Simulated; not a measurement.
Ga$_{8}$N$_{7}$ (cell charge −1, with a compensating background) (cell with a defect)

```
Ga N
1.0
     0.00000    0.00000   -5.24303
     3.21843    5.57448    0.00000
     3.21843   -5.57448    0.00000
Ga N
8 7
Direct
  0.97324 0.13465 0.31712
  0.98815 0.16866 0.83421
  0.00936 0.66436 0.33287
  0.00939 0.66442 0.83123
  0.49240 0.34049 0.64292
  0.49247 0.34049 0.19796
  0.50550 0.84647 0.67305
  0.54440 0.85637 0.17803
  0.61062 0.18251 0.84095
  0.63315 0.67552 0.34120
  0.63316 0.67546 0.83397
  0.10522 0.32421 0.65643
  0.10508 0.32421 0.16751
  0.12780 0.83614 0.66794
  0.15940 0.81864 0.15917
```

Theory: DFT PBE, scalar-relativistic, plane waves, PAW.

In a PAW calculation such maps are meaningful between the atoms, not at the nuclei.

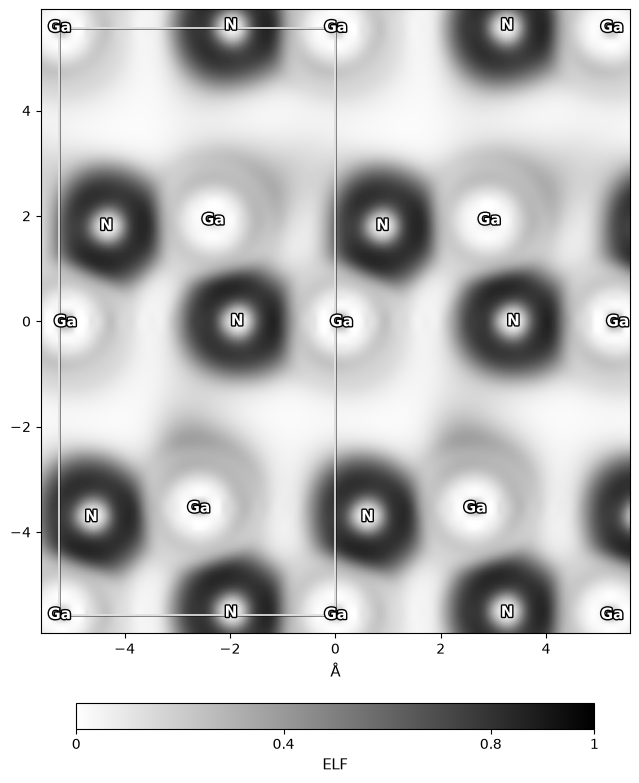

Figure 1. ELF on the (011) plane of the calculation cell.

> What do the fields say about this system?

- Atoms in the plane: Ga and N.
- Ga–N (1.96 Å): the ELF peaks at about 0.85 in the valence shell of N, 0.7 Å from its nucleus, and is about 0.50 at the midpoint.
- Ga–N (1.98 Å): the ELF peaks at about 0.85 in the valence shell of N, 0.7 Å from its nucleus, and is about 0.45 at the midpoint.
- Ga–N (2.04 Å): the ELF peaks at about 0.85 in the valence shell of N, 0.7 Å from its nucleus, and is about 0.40 at the midpoint.
- Ga–N (2.08 Å): the ELF peaks at about 0.85 in the valence shell of N, 0.7 Å from its nucleus, and is about 0.45 at the midpoint.

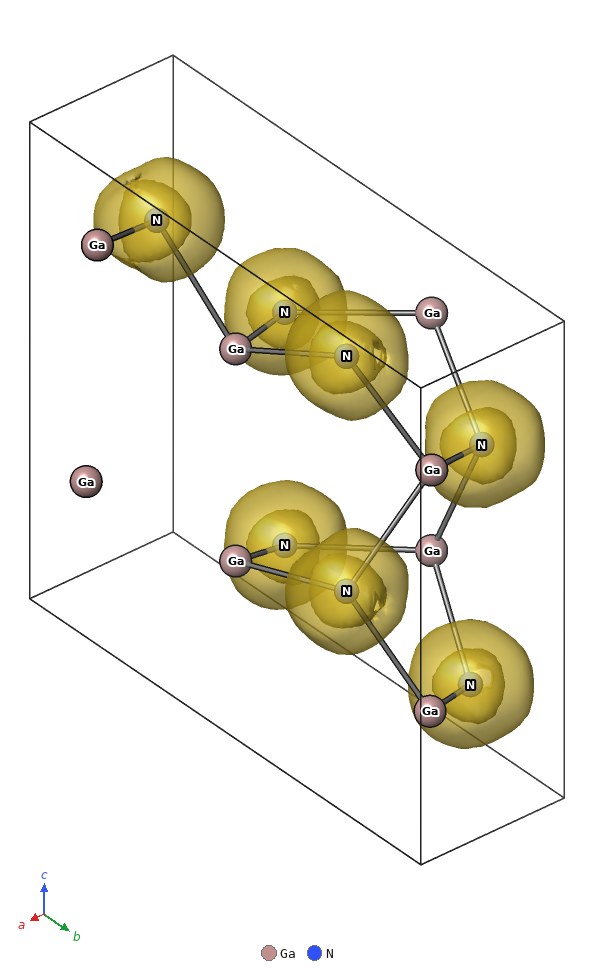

Figure 2. Isosurface of the electron localisation function at 0.75 (yellow), seen slightly off an axis. Core shells and regions of very low density are left out. Sticks mark near contacts.

> What do the ELF domains correspond to?

The surface consists of seven regions wrapped around N (the valence shell of each), counted in one cell of 15 atoms. Regions shared between cells count once. Profiles from the grid: Ga–N (1.95 Å): the ELF peaks at about 0.85 in the valence shell of N, 0.7 Å from its nucleus, and is about 0.50 at the midpoint. Ga–N (1.99 Å): the ELF peaks at about 0.85 in the valence shell of N, 0.7 Å from its nucleus, and is about 0.45 at the midpoint.

> Does the calculation make it a metal, or give it a gap?

It is gapless in this calculation (a metal or semimetal).

Timing: the PBE relaxation behind this (15 atoms in its input) took 2.7 min (wall time) on 2 threads of Arm Neoverse V1, with a peak memory of 0.58 GiB. Launch command: `dft run input.yaml --threads 2 --pin off --max-ram 5120MiB --backend cpu --events-out ev --progress --plain --runs-dir out`. The host was shared with other jobs. The program was a development build.
